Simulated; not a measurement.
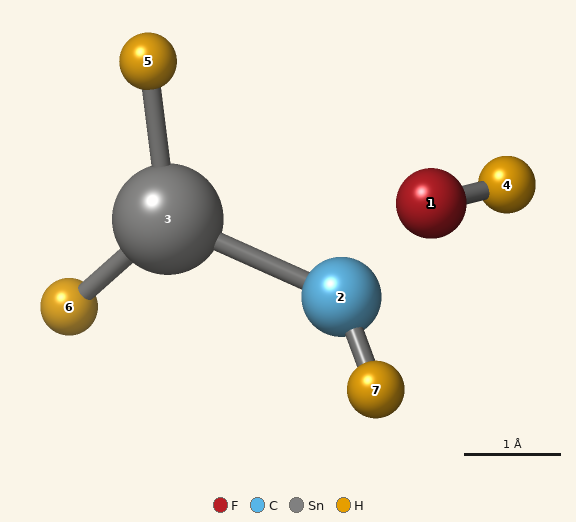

The structure (ball-and-stick view, seen at a tilt; atoms are numbered from 1 in the order of the input). Sticks mark near contacts. Bond lengths as drawn: C–H 1.08 Å, C–Sn 2.00 Å, F–H 0.94 Å and H–Sn 1.68 Å.

# CH4FSn (charge +1): single-point calculation

- system: CH4FSn, charge +1
- method: RKS r2SCAN-D4/def2-TZVPP

The geometry comes from this level: PBE0-D4/def2-TZVP.

### Input
```yaml
crystal:
  periodic: [false, false, false]
  atoms:
    - {symbol: F, position_ang: [-0.003312, -1.519904, -0.847850]}
    - {symbol: C, position_ang: [0.426226, -0.531867, 0.433484]}
    - {symbol: Sn, position_ang: [-0.155242, 1.350384, 0.084223]}
    - {symbol: H, position_ang: [-0.520175, -2.221353, -0.491855]}
    - {symbol: H, position_ang: [-1.369843, 1.633483, -1.041950]}
    - {symbol: H, position_ang: [0.246954, 2.430564, 1.307418]}
    - {symbol: H, position_ang: [1.371058, -0.999843, 0.688870]}
basis:
  gaussian: {orbitals: def2-TZVPP}
total_charge: 1
hamiltonian: {xc: r2scan, dispersion: d4}
```

Hardware: 2 threads of Arm Neoverse N1, 45 GiB of memory available, shared host.

Launch command:
```bash
dft run in.yaml --threads 2 --pin off --events-out ev --progress --plain --max-ram 4352MiB
```

### The program's output
```
Functional definition: r2SCAN
  name "r2SCAN"
  cite "Furness, Kaplan, Ning, Perdew & Sun, J. Phys. Chem. Lett. 11, 8208 (2020) doi:10.1021/acs.jpclett.0c02405"
  cite "Furness, Kaplan, Ning, Perdew & Sun, J. Phys. Chem. Lett. 11, 9248 (2020) doi:10.1021/acs.jpclett.0c03077"
  parent r2scan
  parameter k0 = 0.174
  parameter k1 = 0.065
  parameter a1 = 4.9479
  exchange = r2scan_x(k0 = k0, k1 = k1, a1 = a1)
  correlation = r2scan_c
960 factors; their error is unknown
mean field evaluation 1: about -9619.8510 eV, gradient 9.9e1 eV
mean field evaluation 2: about -9431.2663 eV, gradient 2.5e2 eV
mean field evaluation 4: about -9635.7345 eV, gradient 4.5e1 eV
mean field evaluation 8: about -9640.3626 eV, gradient 1.1e-1 eV
mean field evaluation 16: about -9640.3526 eV, gradient 1.1e-3 eV
mean field -9640.35259698 eV, -354.2764234735 hartree, gradient 2.4e-5 eV, S^2 0.000000; 0 other end points of the search recorded, 0 dependent functions left out
reference -9640.35260969 eV, -354.2764239406 hartree; 20, 20 occupied and 148, 148 virtual orbitals, 960 factors
Total energy: -9640.37289203 eV, -354.2771693026 hartree
```

### Results in brief

```csv
quantity,value
outcome,converged
total energy,−9640.3729 eV
mean-field energy,−9640.3526 eV
dispersion energy,−0.0203 eV
SCF solution under orbital rotations,stable
wall time,6 s (CPU time 11 s)
peak memory,0.18 GiB
```
